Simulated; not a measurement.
## Band-structure calculation, with input and output: VCl₂O (part 1 of 2)

The run: band-structure calculation of VCl₂O (Immm, 4 atoms in the cell). Method and program: DFT, PBE, PAW with the program's default frozen-core files, scalar-relativistic, spin-polarised.

The structure derives from a Materials Project entry. It belongs to a series of runs on one base structure; here: exchange couplings and spin waves by the force theorem, PAW files. Figures and captions count atoms from 1; the log counts them from 0 in places.

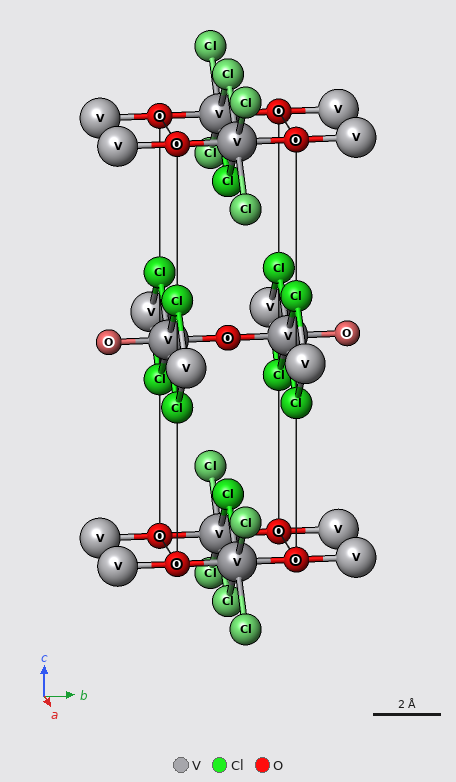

*The structure as given in the input (ball-and-stick view of the cell 2 times as large as that of the calculation, set on its symmetry axes, seen at an oblique angle; neighbours outside the cell are drawn fainter).*

Near neighbours in the crystal (not all of them lie inside the picture): V has 4 Cl at 2.42 Å and 2 O at 1.82 Å; Cl has 2 V at 2.42 Å; O has 2 V at 1.82 Å.

Input file:
```yaml
crystal:
  lattice:
    - [-1.758944, 1.82108, 6.544549]
    - [1.758944, -1.82108, 6.544549]
    - [1.758944, 1.82108, -6.544549]
  atoms:
    - { symbol: V, position: [0.5, 0.0, 0.5], spin: 0.8 }
    - { symbol: Cl, position: [0.627182, 0.627182, 0.0] }
    - { symbol: Cl, position: [0.372818, 0.372818, 0.0] }
    - { symbol: O, position: [0.0, 0.0, 0.0] }
magnetization:
  spin_polarized: true
kpoints:
  mp_grid: { grid: [8, 8, 8] }
  band_path:
    path:
      - [0.0, 0.0, 0.0]
      - [0.5, 0.5, -0.5]
      - [0.2680586212, 0.7319413788, -0.2680586212]
      - [-0.2680586212, 0.2680586212, 0.2680586212]
      - [0.0, 0.0, 0.0]
      - [0.269357025, -0.269357025, 0.269357025]
      - [0.730642975, 0.269357025, -0.269357025]
      - [0.5, 0.5, -0.5]
      - [0.0, 0.0, 0.0]
    npoints: 8
scf:
  occupations: { method: fermi_dirac, width: 0.05 }
  lower_state_search: "off"
hamiltonian:
  xc: pbe
  pseudopotentials: { kind: paw }
output:
  eigenvalues: false
  eigenstates:
    nscf_kmesh: { grid: [8, 8, 8] }
    top_band: c53
    exchange_couplings: { magnetic: [{ species: V }] }
  write_density: true
  write_potential: true
  elf: true
  volumetric_format: npy
```

Launched with:
```bash
dft run input.yaml --threads 2 --pin off --max-ram 6144MiB --backend cpu --events-out ev --progress --plain --runs-dir out
```

The program's output:
```
settings of this run that can trade accuracy for cost: output.eigenvalues: false. Do not mix this run's numbers with those of runs without the same settings; the input reference describes each key
basis.fft_grid_basis auto: the FFT boxes are laid along the combinations [[1, -1, 0], [0, 1, 0], [0, 1, 1]] of the cell's own vectors, 5.064, 7.017 and 3.518 Å long. The dense box has 36×48×24 points. Along the cell's own vectors, as sized, it would have 48×48×48, 2.67 times as many. Of the 8 symmetry operations that the crystal satisfies within crystal.symmetry.tolerance (time reversal apart; of a slab, those that keep its plane) the dense box along the cell's own vectors carries 8, and the one as laid loses 6 of those. basis.fft_grid_basis: typed keeps the cell's own vectors: state it where this run's energies or levels are differenced outside the engine with another run's, or held beside a run that keeps those vectors. Those combinations have planes normal to reciprocal vector 3, as the cell's own vectors have. Each planar average written beside output.write_density, output.write_potential has a row for each plane of the box: 24. The volumetric files lie along those combinations, not along the cell's own vectors: a cube or XSF file states them, and fields.json those of NumPy files.
Engine: dft, x86_64-unknown-linux-gnu
Pseudopotentials: kind: paw
Pseudopotential: V, paw, valence charge 13, recommended cutoff 420 eV (normal), V.paw
Pseudopotential: Cl, paw, valence charge 7, recommended cutoff 420 eV (normal), Cl.paw
Pseudopotential: O, paw, valence charge 6, recommended cutoff 420 eV (normal), O.paw
Functional definition: PBE
  parameter kappa = 0.804
  parameter beta = 0.06672455060314922
  exchange = pbe_x(kappa = kappa, mu = beta*pi^2/3)
  correlation = pbe_c(beta = beta)
Crystal: 4 atoms, lattice volume = 83.853 Å³
Basis set: ecut = 420 eV, 1639 PW (Γ), FFT grids on a1−a2, a2, a2+a3
Bands: 21, of which v1, the nominal top of the filled ones, is band 17 counted from 1 (16 counted from 0)
Symmetry: 8 space group operations
Space group: Immm (ITA 71), of the structure as read, at distance tolerance 4.4e-5 Å
Magnetic group: BNS 71.533 (UNI 631), of the structure as read, at distance tolerance 4.4e-5 Å
k-points: 95 of 512
Non-local potential: V, projectors of the file, l = 0: 3, l = 1: 2, l = 2: 3, l = 3: 1
Non-local potential: Cl, projectors of the file, l = 0: 2, l = 1: 2, l = 2: 2
Non-local potential: O, projectors of the file, l = 0: 2, l = 1: 2, l = 2: 1
PAW form: soft (Blöchl's): semilocal exchange-correlation on the pseudo side does not see the compensation charge
PAW one-centre angular grid: V, 590 points (default); XC on 64 Gauss nodes
PAW one-centre angular grid: Cl, 110 points (default); XC on 64 Gauss nodes
PAW one-centre angular grid: O, 110 points (default); XC on 64 Gauss nodes
Initial density: superposition of atomic densities (chi_scale 0.1, normalization cell, long waves kept (reshape's long-wave potential 0.11 eV rms))
Starting moments: Σ|m| = 0.8 μB on 1 of 4 sites
Initial wavefunctions: pseudopotential atomic-orbital guess
Functional: x = pbe(κ = 0.804, μ = 0.2195149727645171), c = pbe(β = 0.06672455060314922)
SCF iter   1: F=—  HF=-5643.730637 eV  |F-HF|=—  |Δ(HF+E_count)|=         —  Δρ=5.22e-2 (↑5.22e-2 ↓3.79e-2)  dr2=1.30e1  dr2_m=1.32e-1  M=0.858 μB ∫|m|=1.138 μB  β_m=1.00  ethr=3.10e-3  ⟨swp⟩=6.1  Hψ=18407  notcnv=0
preconditioner: auto → Kerker (q_TF=auto, 2.336 Å⁻¹)  [metal: Δε(μ)=0.002 eV  Ē_g=7.288 eV  σ=0.050 eV  W_gap=0.01  n_scr=20 (ndim 8)  ℏωp=20.3 eV  f_vac=0.137  D(μ)=2.97/eV (n_scr^D=24)]
spin=Collinear: Kerker preconditioning applied to the charge; magnetization (m = ρ↑ − ρ↓) channel mixes plain (no charge-response kernel on spin).
SCF iter   2: F=—  HF=-5643.024194 eV  |F-HF|=—  |Δ(HF+E_count)|=   7.06e-1  Δρ=2.38e-2 (↑2.38e-2 ↓2.32e-2)  dr2=1.82e0  dr2_m=2.03e-2  M=1.000 μB ∫|m|=1.196 μB  β_m=1.00  ethr=3.10e-3  ⟨swp⟩=3.0  Hψ=9761  notcnv=0
SCF iter   3: F=—  HF=-5642.860779 eV  |F-HF|=—  |Δ(HF+E_count)|=   1.63e-1  Δρ=1.23e-2 (↑1.23e-2 ↓1.12e-2)  dr2=7.84e-1  dr2_m=7.21e-3  M=1.000 μB ∫|m|=1.293 μB  β_m=1.00  ethr=3.10e-3  ⟨swp⟩=2.2  Hψ=6674  notcnv=0
SCF iter   4: F=—  HF=-5642.772567 eV  |F-HF|=—  |Δ(HF+E_count)|=   8.82e-2  Δρ=7.15e-3 (↑7.15e-3 ↓5.41e-3)  dr2=3.27e-1  dr2_m=1.41e-3  M=1.000 μB ∫|m|=1.332 μB  β_m=1.00  ethr=2.37e-3  ⟨swp⟩=2.5  Hψ=6875  notcnv=0  defer=24
SCF iter   5: F=—  HF=-5642.735727 eV  |F-HF|=—  |Δ(HF+E_count)|=   3.68e-2  Δρ=3.83e-3 (↑3.83e-3 ↓3.50e-3)  dr2=6.58e-2  dr2_m=1.06e-4  M=1.000 μB ∫|m|=1.320 μB  β_m=0.30  ethr=9.91e-4  ⟨swp⟩=2.0  Hψ=6139  notcnv=0  defer=24
Mixer restart at iter 5: flushing history
spin-set hold released at iteration 5 (site moments contracting): the magnetisation degrees of freedom join the quasi-Newton model from the next iteration; the mixer history was flushed
SCF iter   6: F=—  HF=-5642.742915 eV  |F-HF|=—  |Δ(HF+E_count)|=   7.19e-3  Δρ=2.41e-3 (↑2.41e-3 ↓2.37e-3)  dr2=4.30e-2  dr2_m=8.16e-5  M=1.000 μB ∫|m|=1.332 μB  β_m=0.55  ethr=1.99e-4  ⟨swp⟩=1.8  Hψ=4535  notcnv=0  defer=24
SCF iter   7: F=—  HF=-5642.752477 eV  |F-HF|=—  |Δ(HF+E_count)|=   9.56e-3  Δρ=1.95e-3 (↑1.95e-3 ↓1.95e-3)  dr2=3.14e-2  dr2_m=8.62e-5  M=1.000 μB ∫|m|=1.332 μB  β_m=0.71  ethr=1.30e-4  ⟨swp⟩=2.0  Hψ=4953  notcnv=0  defer=24
SCF iter   8: F=—  HF=-5642.755572 eV  |F-HF|=—  |Δ(HF+E_count)|=   3.10e-3  Δρ=1.43e-3 (↑1.43e-3 ↓1.00e-3)  dr2=1.55e-2  dr2_m=6.73e-5  M=1.000 μB ∫|m|=1.348 μB  β_m=0.85  ethr=9.50e-5  ⟨swp⟩=2.1  Hψ=5455  notcnv=0  defer=24
SCF iter   9: F=—  HF=-5642.756095 eV  |F-HF|=—  |Δ(HF+E_count)|=   5.24e-4  Δρ=5.37e-4 (↑5.37e-4 ↓4.23e-4)  dr2=2.32e-3  dr2_m=7.22e-6  M=1.000 μB ∫|m|=1.344 μB  β_m=0.84  ethr=4.71e-5  ⟨swp⟩=2.2  Hψ=6280  notcnv=0  defer=29
SCF iter  10: F=—  HF=-5642.756099 eV  |F-HF|=—  |Δ(HF+E_count)|=   3.51e-6  Δρ=3.28e-4 (↑3.28e-4 ↓2.30e-4)  dr2=2.69e-4  dr2_m=1.20e-5  M=1.000 μB ∫|m|=1.343 μB  β_m=0.83  ethr=7.03e-6  ⟨swp⟩=2.0  Hψ=5631  notcnv=0  defer=29
SCF iter  11: F=—  HF=-5642.756100 eV  |F-HF|=—  |Δ(HF+E_count)|=   1.25e-6  Δρ=8.23e-5 (↑8.23e-5 ↓6.43e-5)  dr2=3.28e-5  dr2_m=6.47e-7  M=1.000 μB ∫|m|=1.343 μB  β_m=0.92  ethr=8.14e-7  ⟨swp⟩=2.1  Hψ=6290  notcnv=0  defer=29
SCF iter  12: F=—  HF=-5642.756113 eV  |F-HF|=—  |Δ(HF+E_count)|=   1.27e-5  Δρ=3.38e-5 (↑3.38e-5 ↓2.25e-5)  dr2=3.04e-6  dr2_m=9.68e-8  M=1.000 μB ∫|m|=1.343 μB  β_m=0.96  ethr=9.95e-8  ⟨swp⟩=2.1  Hψ=5627  notcnv=0  defer=29
SCF iter  13: F=—  HF=-5642.756115 eV  |F-HF|=—  |Δ(HF+E_count)|=   2.44e-6  Δρ=1.46e-5 (↑1.46e-5 ↓1.12e-5)  dr2=7.72e-7  dr2_m=5.36e-9  M=1.000 μB ∫|m|=1.342 μB  β_m=0.98  ethr=9.22e-9  ⟨swp⟩=2.3  Hψ=6456  notcnv=0  defer=29
SCF iter  14: F=-5642.756116 eV  HF=-5642.756116 eV  |F-HF|=1.11e-8  |Δ(HF+E_count)|=   2.14e-7  Δρ=2.73e-6 (↑2.73e-6 ↓2.41e-6)  dr2=2.93e-8  dr2_m=3.64e-10  M=1.000 μB ∫|m|=1.342 μB  ethr=3.03e-10  ⟨swp⟩=2.1  Hψ=10509  notcnv=0
SCF 1 converged in 14 iterations: F = -5642.756116 eV  dr2 = 2.93e-8
  greatest PAW one-centre occupation: 1.000 electrons in one spin orbital (limit 2), on the V atom at site 0 (counted from 0), in its partial waves of l = 0
```

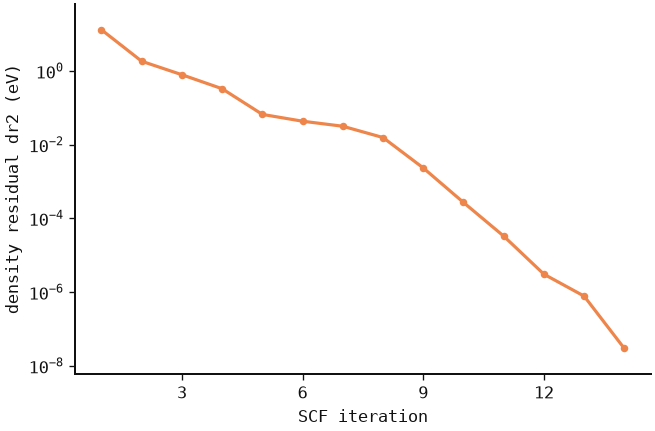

*Convergence of the self-consistent field: density residual dr2 against the SCF iteration.*

The residual falls at every step.

```
NSCF: frozen V_eff on 65 k-points
NSCF: frozen V_eff on 95 k-points
Exchange couplings: 0 of 2 parts done
Exchange couplings: 1 of 2 parts done
Exchange couplings: 0 of 4 parts done
Exchange couplings: 1 of 4 parts done
Exchange couplings: 2 of 4 parts done
Exchange couplings: 3 of 4 parts done
SCF converged after 14 iterations
Magnetization: 1.0000 μB (17.0000 up, 16.0000 down)
Absolute magnetization: 1.3418 μB (∫|ρ↑−ρ↓|, with the PAW one-centre terms)
Spin contamination: 0.0222 ħ² per cell (⟨S²⟩ above its minimum at these occupations)
Per-site moments (μB) at R_I (Å): [(0.8026572299951132, 0.7511955), (-0.012649050402086621, 0.9989913980171943), (-0.012649050402086583, 0.9989913980171944), (-0.10565416960812689, 0.7511955)]
Free energy (F): -5642.756116 eV
Harris-Foulkes:  -5642.756116 eV  (|F-HF|=1.11e-8)
Internal energy: -5642.742897 eV  (E = F + TS)
E sigma→0 (E₀):  -5642.749506 eV
Entropy (-TS):   -0.013218 eV (-3.305 meV/atom)
Fermi energy:    3.644941 eV
--- Per-component energies (eV) ---
  E_band       = -394.640353
  E_kinetic    = 827.147673
  E_local      = -3431.549785  (includes V_loc(G=0)·N_el)
  E_nonlocal   = 56.215999
  E_hartree    = 1438.107673
  E_xc         = -416.048221
  E_vxc        = -500.202986  (∫ρ·V_xc dr)
  E_paw        = -2586.555937  (= ΣΔE_a)
  E_vpaw       = -222.476577  (= ΣTr[D̂ρ^β])
  E_aug_tail   = 0.002832  (compensation charges beyond the density's cutoff)
  E_ewald      = -1530.063133
  E_smearing   = -0.013218  (= −TS)
  E_closure    = -0.000000  (closes the sum)
  Σ components = -5642.756116   (vs F -5642.756116, Δ=0.00e0)
--- Band table (eV; the first three rows and the last of 190) ---
  k-point 0 ↑: bands = ["-61.8670", "-35.7882", "-35.6111", "-35.6019", "-14.5285", "-11.2791", "-10.8860", "-1.1345", "0.0924", "0.3162", "0.6919", "0.8068", "1.4969", "2.1085", "2.3486", "2.4540", "2.9339", "3.5208", "4.1638", "5.6288", "5.7515"]
  k-point 1 ↑: bands = ["-61.8666", "-35.7961", "-35.6099", "-35.6061", "-14.3804", "-11.2172", "-10.8547", "-1.0079", "-0.2063", "-0.1120", "0.3808", "0.4079", "1.4778", "1.5700", "2.1769", "2.3536", "3.2360", "4.0674", "4.2779", "5.6556", "6.2308"]
```

The run behind this (4 atoms in its input) took 94 s of wall time on 2 threads of AMD EPYC 9R45 (Zen 5), with a peak memory of 1.7 GiB. The host was shared, and the program was a development build.
